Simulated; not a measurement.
# CdSe: the dielectric function

CdSe in the cubic space group F4̄3m; a = 6.141 Å. The program computed the response with PBE and spin–orbit coupling, from independent transitions between the bands, on a mesh of 8 × 8 × 8 k-points, with Gaussian lines of 0.17 eV full width.

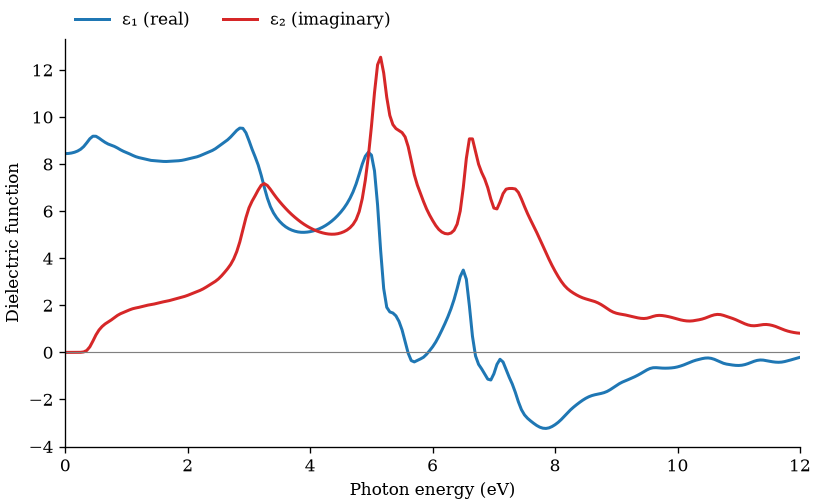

With the ions held still, the dielectric constant at zero frequency is 8.45; its root, 2.91, is the refractive index between the lattice vibrations and the gap. ε₂ is largest at 5.2 eV, where it reaches 12.5, with further clear peaks at 3.2, 6.6 and 7.3 eV. ε₁ first turns negative at 5.6 eV. The smallest vertical gap on the mesh is 0.43 eV.

Weak waves in the curves can still stem from the k-mesh. Excitons are missing, so measured absorption is stronger near its onset. Local fields are left out too. PBE as a rule gives too small a gap, so direct absorption probably starts at a higher energy in the real crystal.

Cost of the run (SCF and optical response, PBE, spin-orbit, CdSe, 2 atoms, k-mesh 6×6×6, cutoff 420 eV, dense mesh 8×8×8): 80 s of wall time on 4 threads of Arm Neoverse V1, shared host.
